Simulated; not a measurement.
# FeO (Wuestite) (R-3m): electron localisation function with rPW86-PBE

Aim: the electron localisation function of FeO (Wuestite) with rPW86-PBE.

Program: an electronic-structure code. These are calculated values, not measurements. Logs are shortened: lines on timing, memory, paths and dates and some standing lists are left out, and cuts for length are marked.

### 1 The cell of the first run

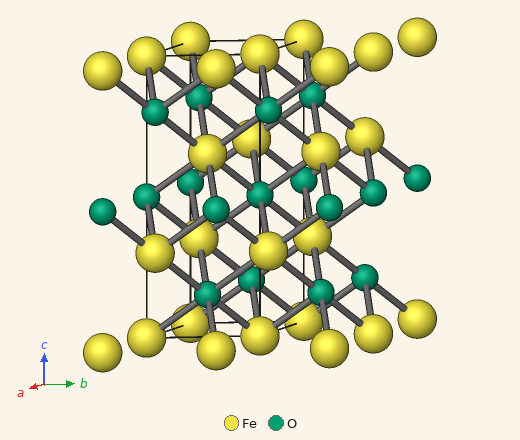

The structure, seen slightly off an axis (iron yellow, oxygen teal).

### 2 Electron localisation function, rPW86-PBE, collinear spin, program default start (volume scaled by 1.25)

File run.py:

```python
import json

import ase.io
import numpy as np

import dft as az

atoms = ase.io.read("POSCAR", format="vasp")

calculation = (
    az.Crystal.from_ase(atoms)
    .symmetry(detect=False)
    .calculation()
    .kpoints(11, 11, 11)
    .functional(exchange="rpw86", correlation="pbe")
    .pseudopotentials(kind="paw")
    .spin("collinear")
    .occupations(method="methfessel_paxton", width=0.1)
    .density()
    .potential()
    .output_files(volumetric_format="npy")
    .electron_localization_function()
    .forces()
    .stress()
    .band_table(publish=True)
)
outcome = calculation.run(threads=2, events_out="events.jsonl")

report = outcome.report
for line in open("events.jsonl"):
    event = json.loads(line)
    if event["event"] == "scf_iter":
        d = event["data"]
        print(f"SCF {d['iter']:3d}  HF = {d['harris_foulkes_ev']:.6f} eV  dr2 = {d['dr2_ev']:.2e} eV")
    elif event["event"] in ("relax_step", "md_step"):
        d = event["data"]
        print(f"{event['event']} {d['step']:3d}  E = {d['lagrangian_ev']:.6f} eV")
np.set_printoptions(precision=5, suppress=True, linewidth=110)
print("converged:", report["converged"], "after", report["n_iterations"], "iterations")
print(f"free energy {report['free_energy_ev']:.6f} eV, Fermi level {report['fermi_energy_ev']:.4f} eV")
for key in ("band_edges_ev", "magnetization_mub", "site_moments_mub", "site_moments_nc_mub", "forces_ev_ang",
                "stress_gpa"):
    if report.get(key) is not None:
        print(key, np.array(report[key]), sep="\n")
```

File POSCAR:

```
FeO
1.0
    1.6361002199      0.9446029024      2.7141323531
   -1.6361002199      0.9446029024      2.7141323531
    0.0000000000     -1.8892058048      2.7141323531
Fe O
1 1
Direct
    0.0000000000      0.0000000000      0.0000000000
    0.5000000000      0.5000000000      0.5000000000
```

Potentials or basis: built-in PAW.

On the command line:

```
> python run.py
```

Standard output:

```text
DeckWarning: basis.ecutwfc = 420 eV, auto-derived from the records' recommended cutoffs: set by Fe (normal level)
PlacementWarning: RAYON_NUM_THREADS=2 ignored (pool sized by the plan → 2); use plan(threads=…)
RunWarning: this spin-polarised run has no starting moment large enough to seed its density, so its SCF can try parallel moments of its own, which can die out, and starts no order whose moments cancel. Behind that start scf.lower_state_search: light tries no other order and makes no probe for moments, and off searches nothing, so another order or size of moments can lie lower. To look for one, give starting moments (crystal.atom [...]
SCF   1  HF = -5081.807821 eV  dr2 = 9.09e+01 eV
SCF   2  HF = -5079.408022 eV  dr2 = 2.08e+01 eV
SCF   3  HF = -5076.458893 eV  dr2 = 3.90e+00 eV
SCF   4  HF = -5076.187233 eV  dr2 = 1.63e+00 eV
SCF   5  HF = -5074.540840 eV  dr2 = 5.39e-01 eV
SCF   6  HF = -5077.921521 eV  dr2 = 9.95e-01 eV
SCF   7  HF = -5077.895734 eV  dr2 = 8.27e-01 eV
SCF   8  HF = -5077.772389 eV  dr2 = 6.43e-02 eV
SCF   9  HF = -5077.778866 eV  dr2 = 2.60e-02 eV
SCF  10  HF = -5077.774064 eV  dr2 = 1.62e-03 eV
SCF  11  HF = -5077.773849 eV  dr2 = 4.79e-05 eV
SCF  12  HF = -5077.773756 eV  dr2 = 1.57e-05 eV
SCF  13  HF = -5077.773759 eV  dr2 = 4.94e-07 eV
SCF  14  HF = -5077.773760 eV  dr2 = 4.60e-07 eV
SCF  15  HF = -5077.773762 eV  dr2 = 3.93e-07 eV
SCF  16  HF = -5077.773766 eV  dr2 = 1.40e-07 eV
SCF  17  HF = -5077.773766 eV  dr2 = 9.58e-08 eV
converged: True after 17 iterations
free energy -5077.773766 eV, Fermi level 10.5603 eV
magnetization_mub
4.014095770557772
site_moments_mub
[3.53061 0.2894 ]
forces_ev_ang
[[-0.  0.  0.]
 [ 0. -0. -0.]]
stress_gpa
[[-20.84276  -0.        0.     ]
 [ -0.      -20.84277  -0.00001]
 [  0.       -0.00001 -22.09614]]
```

rho_z.tsv:

```text
# z_ang	rho[e/angstrom^3]	rho_spin[e/angstrom^3]
# format = dft-planar-average/11
# lattice	1.636100220	0.944602902	2.714132353
# lattice	-1.636100220	0.944602902	2.714132353
# lattice	0.000000000	-1.889205805	2.714132353
# sites	2
# site	26	0.000000000	0.000000000	0.000000000
# site	8	0.000000000	0.000000000	4.071198530
0.000000	2.044848e0	4.941714e-1
0.137788	1.901888e0	4.614945e-1
0.275575	1.542611e0	3.768338e-1
0.413363	1.118813e0	2.720034e-1
0.551151	7.590049e-1	1.775632e-1
0.688938	5.189461e-1	1.082535e-1
[... 16 lines left out ...]
3.031329	1.542611e0	3.768338e-1
3.169116	1.901888e0	4.614945e-1
```

v_z.tsv:

```text
# z_ang	v_es[eV]	v_tot_up[eV]	v_tot_dn[eV]
# format = dft-planar-average/11
# xc	{"exchange":"rpw86","correlation":"pbe","exx":null}
# density_cutoff_ev	1680
# datasets	Fe=:simpson_from_first_knot:soft:shift=168915	O=:simpson_from_first_knot:soft:shift=269773
# lattice	1.636100220	0.944602902	2.714132353
# lattice	-1.636100220	0.944602902	2.714132353
# lattice	0.000000000	-1.889205805	2.714132353
# sites	2
# site	26	0.000000000	0.000000000	0.000000000
# site	8	0.000000000	0.000000000	4.071198530
0.000000	-3.371311e-1	-1.191817e1	-1.116945e1
0.137788	-7.047080e-2	-1.160498e1	-1.084112e1
0.275575	7.046109e-1	-1.068373e1	-9.876667e0
0.413363	1.953397e0	-9.207209e0	-8.350942e0
0.551151	3.558402e0	-7.333849e0	-6.480699e0
0.688938	5.382618e0	-5.234810e0	-4.487849e0
[... 16 lines left out ...]
3.031329	7.046109e-1	-1.068373e1	-9.876667e0
3.169116	-7.047081e-2	-1.160498e1	-1.084112e1
```

It took 58 s on 2 threads of Arm Neoverse V1, shared host; peak memory 0.94 GiB.

Results:

| Item | Value |
| --- | --- |
| Free energy | -5077.7738 eV |
| Pressure | -21.3 GPa |
| Band gap on the k mesh | none (metal or under the smearing width) |
| Net moment | 4.01 μB per cell |
| Absolute moment | 4.02 μB per cell |
| Site moments | Fe +3.53; O +0.29 μB |

Levels at points of the mesh, in eV from the Fermi level:
Spin up:
```csv
k point,band 9,band 10,band 11,band 12,band 13,band 14,band 15,band 16,band 17
"(0.00, 0.00, 0.00)",-3.45,-3.45,-2.99,-2.91,-2.91,-0.77,14.97,15.33,15.69
```
Spin down:
| k point | band 6 | band 7 | band 8 | band 9 | band 10 | band 11 | band 12 | band 13 |
| --- | --- | --- | --- | --- | --- | --- | --- | --- |
| (0.00, 0.00, 0.00) | -2.57 | -2.49 | -2.49 | -0.53 | -0.47 | -0.47 | 0.03 | 0.31 |

The maps below are laid out on the conventional cell.

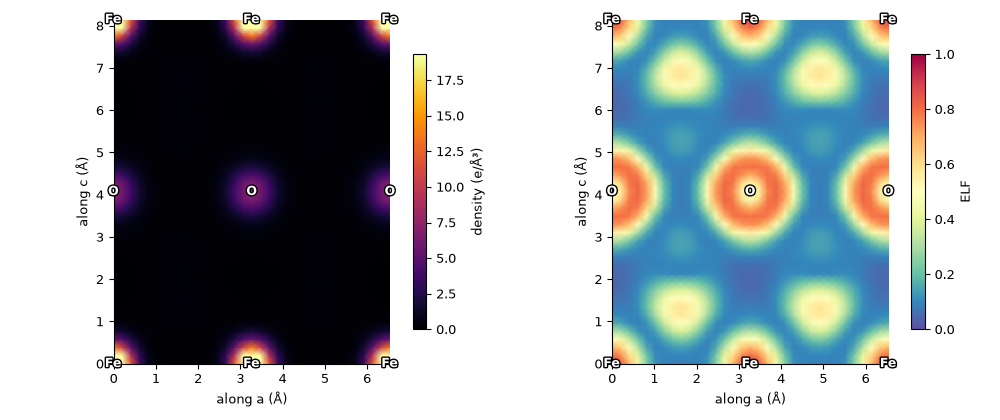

Density (left) and ELF (right) in the ac plane at y = 0.000 (fractional), which holds Fe and O. Only atoms in the plane are labelled; the density scale stops at 19.32 e/Å³. Both are smooth PAW fields of the valence electrons: close to the nuclei they are not physical.

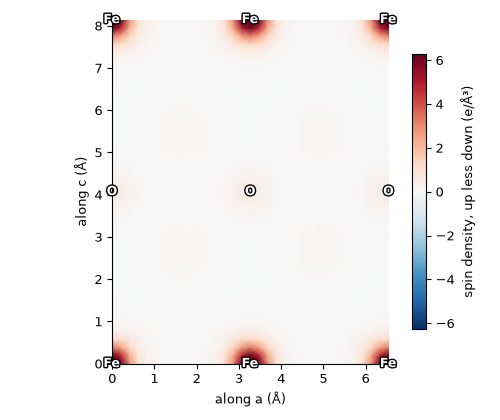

Spin density in the ac plane at y = 0.000 (fractional), which holds Fe and O.

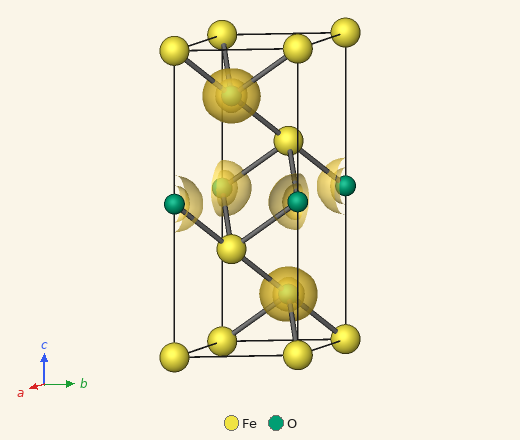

Surface of ELF = 0.76, just under the lower of the main maxima, in one cell; it is cut at the cell's faces.

The highest ELF values outside the cores: 0.82 in the shell around O, 0.6 Å from O.

Caveat: the potentials were made for another functional, which shifts forces and pressure; the pressure holds a Pulay correction of +0.6 GPa for the finite cutoff; a cell with one magnetic atom can't hold antiferromagnetic order, which such compounds often take; semilocal functionals often make such compounds metallic where correlation or magnetic order opens a gap, which also shifts bond lengths.
